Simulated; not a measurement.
# Optical response of Li2HfF6

What colour and refractive index does Li2HfF6 have at this level of theory?

Program: an electronic-structure code. Level of theory: DFT, PBE, plane-wave PAW, default files, scalar-relativistic, independent-particle optical response without local fields. Results are calculated unless marked as measured.

### 1. Set-up

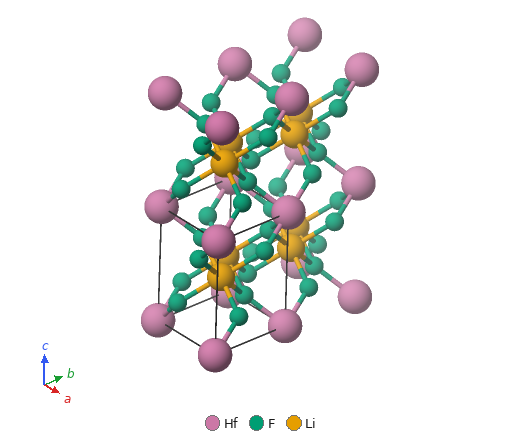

Start, viewed slightly off an axis; hafnium pink, fluorine teal, lithium orange. 1×2×2 cells are drawn. Some periodic images of atoms are drawn too.

### 2. Ground state and bands

First the ground state: is it a metal or has it a gap?

This step: DFT, PBE, plane-wave PAW, default files, scalar-relativistic, ground state.

Input file input.yaml:

```yaml
crystal:
  lattice:
    - [4.9748, 0.0, 0.0]
    - [-2.4874, 4.3083031787, 0.0]
    - [0.0, 0.0, 4.6449]
  atoms:
    - { symbol: Hf, position: [0.0, 0.0, 0.0] }
    - { symbol: F, position: [0.0, 0.6722, 0.7446] }
    - { symbol: F, position: [0.3278, 0.3278, 0.7446] }
    - { symbol: F, position: [0.6722, 0.0, 0.7446] }
    - { symbol: F, position: [0.3278, 0.0, 0.2554] }
    - { symbol: F, position: [0.6722, 0.6722, 0.2554] }
    - { symbol: F, position: [0.0, 0.3278, 0.2554] }
    - { symbol: Li, position: [0.6666666667, 0.3333333333, 0.5] }
    - { symbol: Li, position: [0.3333333333, 0.6666666667, 0.5] }
kpoints:
  mp_grid: { grid: [5, 5, 5] }
  band_path:
    path:
      - [[0.0, 0.0, 0.0], [0.5, 0.0, 0.0], [0.33333333, 0.33333333, 0.0], [0.0, 0.0, 0.0], [0.0, 0.0, 0.5], [0.5, 0.0, 0.5], [0.33333333, 0.33333333, 0.5], [0.0, 0.0, 0.5]]
      - [[0.5, 0.0, 0.5], [0.5, 0.0, 0.0]]
      - [[0.33333333, 0.33333333, 0.0], [0.33333333, 0.33333333, 0.5]]
    npoints: 6
scf:
  occupations: { method: fermi_dirac, width: 0.05 }
  n_extra_bands: 13
hamiltonian:
  xc: pbe
  pseudopotentials: { kind: paw }
output:
  forces: true
  stress: true
  populations: true
  write_bands: true
```

The run is started by

```bash
$ dft run input.yaml --threads 4 --pin off --max-ram 8192MiB --backend cpu --events-out ev --progress --plain --runs-dir out
```

Numbers of over 12 decimals in the logs are rounded to 6 here.

The log of the run:

```text
scf.n_extra_bands = 13 over 37 filled bands (N_el = 74.0): the run solves 50 bands
Engine: dft, x86_64-unknown-linux-gnu
Pseudopotentials: kind: paw
Pseudopotential: Hf, paw, valence charge 26, recommended cutoff 420 eV (normal), Hf.paw
Pseudopotential: F, paw, valence charge 7, recommended cutoff 420 eV (normal), F.paw
Pseudopotential: Li, paw, valence charge 3, recommended cutoff 420 eV (normal), Li.paw
Functional definition: PBE
  parameter kappa = 0.804
  parameter beta = 0.066725
  exchange = pbe_x(kappa = kappa, mu = beta*pi^2/3)
  correlation = pbe_c(beta = beta)
Crystal: 9 atoms, lattice volume = 99.554 Å³
Basis set: ecut = 420 eV, 1941 PW (Γ), exchange–correlation on 72×72×64 points (8 copies of the dense FFT grid, shifted against one another)
Bands: 50, of which v1, the nominal top of the filled ones, is band 37 counted from 1 (36 counted from 0)
Symmetry: 12 space group operations
Space group: P-31m (ITA 162), of the structure as read, at distance tolerance 4.6e-5 Å
k-points: 19 of 125
Non-local potential: Hf, projectors of the file, l = 0: 3, l = 1: 2, l = 2: 2, l = 3: 3
Non-local potential: F, projectors of the file, l = 0: 2, l = 1: 2, l = 2: 1
Non-local potential: Li, projectors of the file, l = 0: 3, l = 1: 2, l = 2: 1
PAW form: soft (Blöchl's): semilocal exchange-correlation on the pseudo side does not see the compensation charge
PAW one-centre angular grid: Hf, 590 points (default); XC on 64 Gauss nodes
PAW one-centre angular grid: F, 110 points (default); XC on 64 Gauss nodes
PAW one-centre angular grid: Li, 110 points (default); XC on 64 Gauss nodes
Initial density: superposition of atomic densities (neutral atoms: chi_scale 0, normalization atom), corrected by the library's trained network
Initial wavefunctions: pseudopotential atomic-orbital guess
Functional: x = pbe(κ = 0.804, μ = 0.219515), c = pbe(β = 0.066725)
SCF iter   1: F=—  HF=-20995.198550 eV  |F-HF|=—  |Δ(HF+E_count)|=         —  Δρ=7.03e-4  dr2=7.65e-5  ethr=1.77e-3  ⟨swp⟩=5.5  Hψ=3406  notcnv=0  defer=28
preconditioner: auto → Resta (q_TF=auto, 2.597 Å⁻¹)  ε∞=3.2  [insulator: Δε(μ)=7.633 eV  Ē_g=20.862 eV  σ=0.050 eV  W_gap=1.00  n_scr=26 (ndim 8)  ℏωp=30.7 eV  f_vac=0.084  D(μ)=0.00/eV (n_scr^D=0)  ε∞_Penn≈3.2]
SCF iter   2: F=—  HF=-20995.200720 eV  |F-HF|=—  |Δ(HF+E_count)|=   2.17e-3  Δρ=4.05e-4  dr2=6.94e-5  ethr=1.03e-7  ⟨swp⟩=3.0  Hψ=2151  notcnv=0  defer=69
SCF iter   3: F=—  HF=-20995.200970 eV  |F-HF|=—  |Δ(HF+E_count)|=   2.50e-4  Δρ=1.84e-4  dr2=1.40e-5  ethr=9.38e-8  ⟨swp⟩=2.1  Hψ=1178  notcnv=0  defer=69
SCF iter   4: F=—  HF=-20995.201022 eV  |F-HF|=—  |Δ(HF+E_count)|=   5.17e-5  Δρ=6.77e-5  dr2=2.36e-6  ethr=1.89e-8  ⟨swp⟩=2.0  Hψ=1474  notcnv=0  defer=69
SCF iter   5: F=—  HF=-20995.201024 eV  |F-HF|=—  |Δ(HF+E_count)|=   2.00e-6  Δρ=1.90e-5  dr2=3.63e-7  ethr=3.19e-9  ⟨swp⟩=2.0  Hψ=1360  notcnv=0  defer=69
SCF iter   6: F=—  HF=-20995.201024 eV  |F-HF|=—  |Δ(HF+E_count)|=   2.47e-7  Δρ=5.40e-6  dr2=2.87e-8  ethr=1.35e-10  ⟨swp⟩=9.4  Hψ=4226  notcnv=0
SCF iter   7: F=-20995.201024 eV  HF=-20995.201024 eV  |F-HF|=5.28e-9  |Δ(HF+E_count)|=   3.32e-8  Δρ=2.69e-6  dr2=4.73e-9  ethr=3.88e-11  ⟨swp⟩=4.3  Hψ=3020  notcnv=0
SCF 1 converged in 7 iterations: F = -20995.201024 eV  dr2 = 4.73e-9
  greatest PAW one-centre occupation: 1.000 electrons in one spin orbital (limit 2), on the Li atom at site 8 (counted from 0), in its partial waves of l = 0
NSCF: frozen V_eff on 57 k-points
SCF converged after 7 iterations
Free energy (F): -20995.201024 eV
Harris-Foulkes:  -20995.201024 eV  (|F-HF|=5.28e-9)
Internal energy: -20995.201024 eV  (E = F + TS)
E sigma→0 (E₀):  -20995.201024 eV
Fermi energy:    6.882325 eV
--- Per-component energies (eV) ---
  E_band       = -623.037035
  E_kinetic    = 1703.152890
  E_local      = -10796.185225  (includes V_loc(G=0)·N_el)
  E_nonlocal   = -868.062145
  E_hartree    = 4621.106684
  E_xc         = -800.447342
  E_vxc        = -907.501320  (∫ρ·V_xc dr)
  E_paw        = -8172.799940  (= ΣΔE_a)
  E_vpaw       = 1003.330957  (= ΣTr[D̂ρ^β])
  E_aug_tail   = 0.012817  (compensation charges beyond the density's cutoff)
  E_ewald      = -6681.978766
  E_smearing   = -0.000000  (= −TS)
  E_closure    = -0.000000  (closes the sum)
  Σ components = -20995.201024   (vs F -20995.201024, Δ=0.00e0)
--- Forces (eV/Å), atoms counted from 1 ---
  atom   1  Hf     0.00000000    -0.00000000     0.00000000
  atom   2  F      0.05598789    -0.09697387    -0.05833321
  atom   3  F      0.05598789     0.09697387    -0.05833321
  atom   4  F     -0.11197578    -0.00000000    -0.05833321
  atom   5  F      0.11197578     0.00000000     0.05833321
  atom   6  F     -0.05598789    -0.09697387     0.05833321
  atom   7  F     -0.05598789     0.09697387     0.05833321
  atom   8  Li    -0.00000000     0.00000000     0.00000000
  atom   9  Li    -0.00000000    -0.00000000    -0.00000000
  max |Σ_I F_I| component: 4.80e-17 eV/Å
--- Stress (GPa, compression-positive) ---
        3.119054      -0.000000      -0.000000
        0.000000       3.119054       0.000000
       -0.000000       0.000000       3.020533
  P = ⅓ Tr σ = 3.0862 GPa (30.862 kbar)
--- Band table (eV; the first three rows and the last of 19) ---
  k-point 0: bands = [... 33 lower, 2.7758, 2.9922, 2.9922, 3.0688, 10.9940, 10.9975, 10.9975, 11.4759, ... 9 higher]
  k-point 1: bands = [... 33 lower, 2.8677, 2.8677, 2.9795, 2.9795, 10.9732, 10.9732, 11.0454, 11.8856, ... 9 higher]
  k-point 2: bands = [... 33 lower, 2.9714, 2.9714, 2.9992, 2.9992, 10.9326, 10.9326, 11.1328, 12.7740, ... 9 higher]
  k-point 18: bands = [... 33 lower, 2.6124, 2.8288, 2.9300, 2.9405, 10.7628, 10.8154, 10.8942, 13.6890, ... 9 higher]
--- Löwdin populations: 9 sites ---
  site symbol       q [e]
     0     Hf     24.2222
     1      F      7.5165
     2      F      7.5165
     3      F      7.5165
     4      F      7.5165
     5      F      7.5165
     6      F      7.5165
     7     Li      2.2318
     8     Li      2.2318
  spilling = 0.002909 (of n_electrons = 74.000000)
```

Elapsed: 2.3 s, on 4 threads of AMD EPYC 7R13 (Zen 3), shared host; peak memory 0.65 GiB; 8.4 s of CPU time.

Numbers from this step:

* free energy: -20995.2010 eV
* Fermi energy: 6.882 eV
* gap by band count: 7.641 eV
* electrons: 74
* symmetry operations: 12
* pressure: 3.086 GPa
* gap on the k-mesh: 7.641 eV
* volume: 99.55 Å³
* gap on the path: 7.613 eV
* least direct gap on the path: 7.722 eV

There is a gap, 7.61 eV on the path, so no carriers' term is needed. The cell is left with a pressure of 3.1 GPa and forces up to 0.13 eV/Å, as it stands unrelaxed at this level.

Electronic bands along the path, in eV, zero at the Fermi level; v1 is the highest filled band, c1 the lowest empty one:

| point | v4 | v3 | v2 | v1 | c1 | c2 | c3 | c4 |
| --- | --- | --- | --- | --- | --- | --- | --- | --- |
| Γ | -4.11 | -3.89 | -3.89 | -3.81 | 4.11 | 4.12 | 4.12 | 4.59 |
| M | -4.16 | -4.08 | -3.97 | -3.92 | 3.80 | 3.92 | 4.04 | 6.44 |
| K | -4.09 | -3.96 | -3.94 | -3.94 | 3.85 | 3.92 | 3.92 | 7.16 |
| Γ | -4.11 | -3.89 | -3.89 | -3.81 | 4.11 | 4.12 | 4.12 | 4.59 |
| A | -3.91 | -3.91 | -3.86 | -3.86 | 4.04 | 4.04 | 4.27 | 6.13 |
| L | -4.14 | -4.12 | -4.12 | -4.04 | 3.90 | 3.95 | 4.18 | 7.22 |
| H | -4.15 | -4.15 | -4.11 | -4.11 | 3.93 | 3.93 | 4.10 | 7.24 |
| A | -3.91 | -3.91 | -3.86 | -3.86 | 4.04 | 4.04 | 4.27 | 6.13 |
| jump to L | -4.14 | -4.12 | -4.12 | -4.04 | 3.90 | 3.95 | 4.18 | 7.22 |
| M | -4.16 | -4.08 | -3.97 | -3.92 | 3.80 | 3.92 | 4.04 | 6.44 |
| jump to K | -4.09 | -3.96 | -3.94 | -3.94 | 3.85 | 3.92 | 3.92 | 7.16 |
| H | -4.15 | -4.15 | -4.11 | -4.11 | 3.93 | 3.93 | 4.10 | 7.24 |

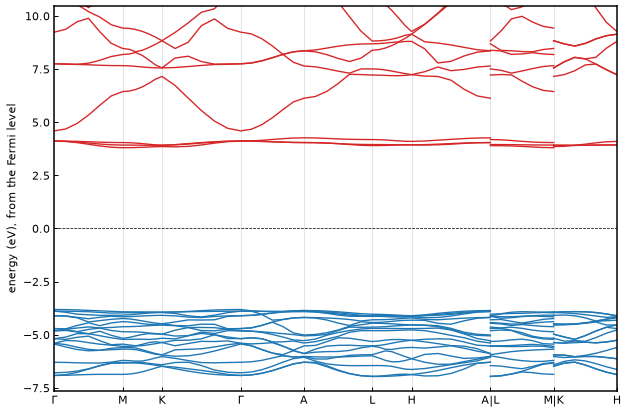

Electronic bands along the path; lines of filled and empty bands in two colours.

### 3. Spectrum

With the density converged, the vertical transitions are summed over the zone.

This step: DFT, PBE, plane-wave PAW, default files, scalar-relativistic, independent-particle optical response without local fields.

input.yaml, the sections that differ from step 2:

```yaml
kpoints:
  mp_grid: { grid: [5, 5, 5] }
scf:
  occupations: { method: fixed }
output:
  optics:
    e_range: [0, 14]
    de: 0.05
    sigma: 0.1
    nscf_kmesh: { grid: [6, 6, 5] }
    bands: { spectra_wanted_up_to: 14 }
# crystal, hamiltonian: as in step 2
```

The log of the run:

```text
[...]
Crystal: 9 atoms, lattice volume = 99.554 Å³
Basis set: ecut = 420 eV, 1941 PW (Γ)
Bands: 46, of which v1, the nominal top of the filled ones, is band 37 counted from 1 (36 counted from 0)
Symmetry: 12 space group operations
[...]
k-points: 19 of 125
[...]
SCF iter   1: F=—  HF=-20995.198427 eV  |F-HF|=—  |Δ(HF+E_count)|=         —  Δρ=7.14e-4  dr2=7.91e-5  ethr=1.77e-3  ⟨swp⟩=4.0  Hψ=2707  notcnv=0  defer=113
[...]
SCF iter  10: F=-20995.201364 eV  HF=-20995.201364 eV  |F-HF|=3.64e-12  |Δ(HF+E_count)|=  1.46e-11  Δρ=2.54e-8  dr2=6.70e-13  ethr=1.00e-12  ⟨swp⟩=9.8  Hψ=2846  notcnv=0
SCF 1 converged in 10 iterations: F = -20995.201364 eV  dr2 = 6.70e-13
[...]
NSCF: frozen V_eff on 27 k-points
[...]
output.optics: what the bands over the 65 summed would add to eps1, eps2 and the energy-loss function is held between a lower and an upper bound (9 Lanczos steps). eps1, eps2 and their loss function (loss_summed_bands) are given on every row as the summed bands alone make them. Along an axis, on a row where the two bounds hold the loss function to about 1 % of the greater of itself and 0.5 % of |1/eps|, its cell (loss_completed) is given, with the completed eps1 and eps2 that it is formed of (a cell that is left empty reads nan in the table and null in the record). The two bounds hold it so along every axis on all 281 rows up to 14.000 eV. [rest of the remark cut]
SCF converged after 10 iterations
Free energy (F): -20995.201364 eV
[...]
Internal energy: -20995.201364 eV  (E = F + TS)
E sigma→0 (E₀):  -20995.201364 eV
Fermi energy:    3.068905 eV
[...]
--- Band table (eV; the first three rows and the last of 19) ---
  k-point 0: bands = [... 33 lower, 2.7758, 2.9922, 2.9922, 3.0689, 10.9940, 10.9976, 10.9976, 11.4763, ... 5 higher]
  k-point 1: bands = [... 33 lower, 2.8678, 2.8678, 2.9795, 2.9795, 10.9732, 10.9732, 11.0454, 11.8860, ... 5 higher]
  k-point 2: bands = [... 33 lower, 2.9715, 2.9715, 2.9992, 2.9992, 10.9326, 10.9326, 11.1327, 12.7745, ... 5 higher]
  k-point 18: bands = [... 33 lower, 2.6125, 2.8289, 2.9300, 2.9406, 10.7628, 10.8155, 10.8942, 13.6893, ... 5 higher]
```

It took 36 s on 4 threads; peak memory 1.5 GiB; 2.3 min of CPU time.

Read-outs, printed or worked out from the files:

| Property | Result |
| --- | --- |
| electronic dielectric constant ε∞, mean over x, y and z (by symmetry where fewer were run) | 2.482 |
| absorption onset, first axis (α over 10⁴ cm⁻¹, or the direct gap if that lies higher) | 7.723 eV |
| main peak of Im epsilon, first axis | 8.393 eV |
| least direct gap on the mesh | 7.722 eV |
| bands summed | 65 |
| spectra valid up to | 24.56 eV |
| program's estimate of the k-sum error in Im epsilon | 0.12 % |
| electrons in the f-sum | 26.51 |

The Im ε has structure finer than the step of the table below, so its rows give means over 1 eV, whole bins alone (the curve runs from 0 to 14 eV). Peaks (eV: height): E ∥ x or y 8.4: 5.01, 12.4: 3.31; E ∥ z 8.0: 4.28, 11.9: 3.44.

Table of Im ε by photon energy; means over each step:

| photon energy (eV) | E ∥ x or y | E ∥ z |
| --- | --- | --- |
| 7 | 0 | 2.3e-5 |
| 8 | 2.43 | 2.62 |
| 9 | 2.10 | 2.11 |
| 10 | 1.14 | 1.19 |
| 11 | 1.25 | 1.12 |
| 12 | 2.78 | 3.06 |
| 13 | 2.58 | 2.49 |

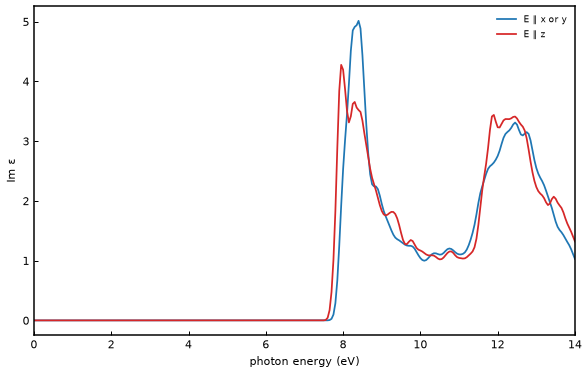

Im ε, plotted against photon energy.

Re ε against photon energy:

| photon energy (eV) | E ∥ x or y | E ∥ z |
| --- | --- | --- |
| 0 | 2.47 | 2.50 |
| 1 | 2.48 | 2.51 |
| 2 | 2.51 | 2.54 |
| 3 | 2.57 | 2.59 |
| 4 | 2.65 | 2.69 |
| 5 | 2.79 | 2.83 |
| 6 | 3.04 | 3.10 |
| 7 | 3.57 | 3.71 |
| 8 | 6.37 | 4.29 |
| 9 | 1.46 | 1.76 |
| 10 | 2.06 | 2.04 |
| 11 | 2.68 | 2.66 |
| 12 | 2.72 | 2.50 |
| 13 | 0.496 | 0.527 |
| 14 | 0.568 | 0.412 |

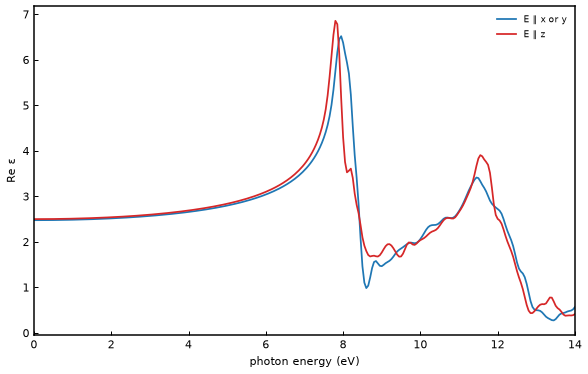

Re ε against photon energy.

The reflectivity at normal incidence has structure finer than the step of the table below, so its rows give means over 1 eV, whole bins alone (the curve runs from 0 to 14 eV). Peaks (eV: height): E ∥ x or y 8.4: 24.2, 12.8: 19.6; E ∥ z 7.9: 22.9, 12.8: 20.2.

Reflectivity at normal incidence against photon energy; means over each step:

| photon energy (eV) | E ∥ x or y (%) | E ∥ z (%) |
| --- | --- | --- |
| 1 | 5.00 | 5.10 |
| 2 | 5.13 | 5.24 |
| 3 | 5.36 | 5.48 |
| 4 | 5.74 | 5.87 |
| 5 | 6.34 | 6.51 |
| 6 | 7.38 | 7.63 |
| 7 | 9.69 | 10.3 |
| 8 | 19.5 | 18.7 |
| 9 | 11.3 | 11.0 |
| 10 | 6.30 | 6.34 |
| 11 | 8.59 | 8.21 |
| 12 | 15.1 | 16.8 |
| 13 | 17.7 | 16.6 |

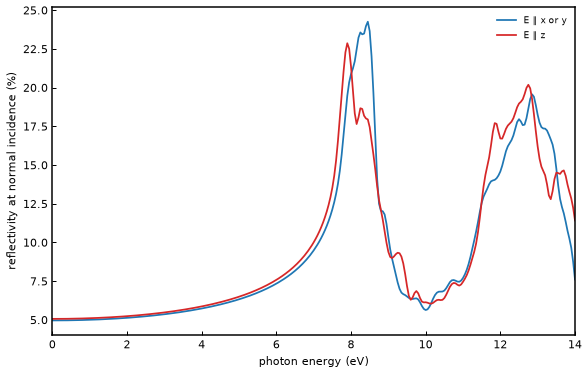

Reflectivity at normal incidence, plotted against photon energy.

Refractive index n and extinction k against photon energy:

| photon energy (eV) | n, E ∥ x or y | k, E ∥ x or y | n, E ∥ z | k, E ∥ z |
| --- | --- | --- | --- | --- |
| 0 | 1.57 | 0 | 1.58 | 0 |
| 2 | 1.59 | 0 | 1.59 | 0 |
| 4 | 1.63 | 0 | 1.64 | 0 |
| 6 | 1.74 | 0 | 1.76 | 0 |
| 8 | 2.57 | 0.492 | 2.27 | 0.924 |
| 10 | 1.48 | 0.353 | 1.48 | 0.395 |
| 12 | 1.81 | 0.758 | 1.82 | 0.890 |
| 14 | 0.933 | 0.550 | 0.948 | 0.697 |

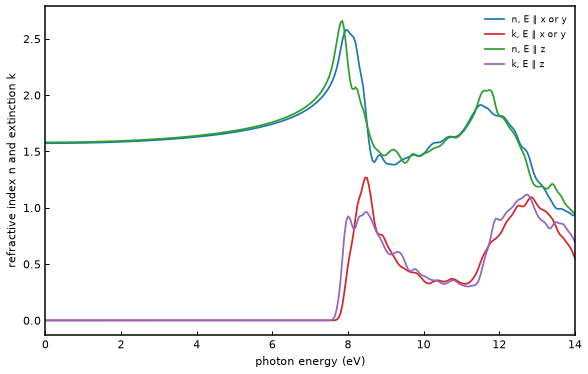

Refractive index n and extinction k against photon energy.

Values under 1 per cm are given as 1. Absorption coefficient against photon energy:

| photon energy (eV) | E ∥ x or y (1/cm) | E ∥ z (1/cm) |
| --- | --- | --- |
| 0.00 | 1 | 1 |
| 1.00 | 1 | 1 |
| 2.00 | 1 | 1 |
| 3.00 | 1 | 1 |
| 4.00 | 1 | 1 |
| 5.00 | 1 | 1 |
| 6.00 | 1 | 1 |
| 7.00 | 1 | 1 |
| 8.00 | 4.0e5 | 7.5e5 |
| 9.00 | 6.4e5 | 5.7e5 |
| 10.00 | 3.6e5 | 4.0e5 |
| 11.00 | 3.7e5 | 3.5e5 |
| 12.00 | 9.2e5 | 1.1e6 |
| 13.00 | 1.4e6 | 1.2e6 |
| 14.00 | 7.8e5 | 9.9e5 |

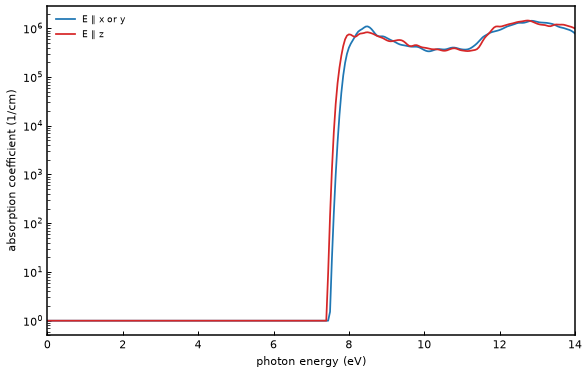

Absorption coefficient, plotted against photon energy.

From ε follow the optical constants at some laser and lamp lines:

| wavelength (nm) | n xy | k xy | R (%) xy | 1/α xy | n z | k z | R (%) z | 1/α z |
| --- | --- | --- | --- | --- | --- | --- | --- | --- |
| 1064 | 1.58 | 0.000 | 5.0 | over 1 mm | 1.58 | 0.000 | 5.1 | over 1 mm |
| 633 | 1.58 | 0.000 | 5.1 | over 1 mm | 1.59 | 0.000 | 5.2 | over 1 mm |
| 450 | 1.60 | 0.000 | 5.3 | over 1 mm | 1.61 | 0.000 | 5.4 | over 1 mm |
| 365 | 1.61 | 0.000 | 5.5 | over 1 mm | 1.62 | 0.000 | 5.6 | over 1 mm |
| 308 | 1.63 | 0.000 | 5.7 | over 1 mm | 1.64 | 0.000 | 5.9 | over 1 mm |
| 248 | 1.67 | 0.000 | 6.3 | over 1 mm | 1.68 | 0.000 | 6.5 | over 1 mm |
| 193 | 1.79 | 0.000 | 8.0 | over 1 mm | 1.81 | 0.000 | 8.3 | over 1 mm |

Through 1 µm of it, D65 light comes out colourless (x = 0.313, y = 0.329; 90 % transmitted).

The f-sum over the summed bands holds 26.5 of the cell's 74 electrons outside the frozen cores, 38 of which lie in bands more than 12 eV below the Fermi level, whose transitions come at higher energies. Up to 14 eV the strength has a mean oscillator energy of 10.6 eV, and these transitions give 54 % of ε∞ − 1 along x; the rest comes from higher ones.

(Part 1 of 2 ends here.)

[Logs are printed without paths, hosts, clocks, repeated set-up lines and the standing remarks that a program may print on its own settings, such as how far it seeks lower states.]

[Hosts, paths, dates, database ids (printed as entryN), source tags and the programs' standing remarks are cut or masked in the printed files.]
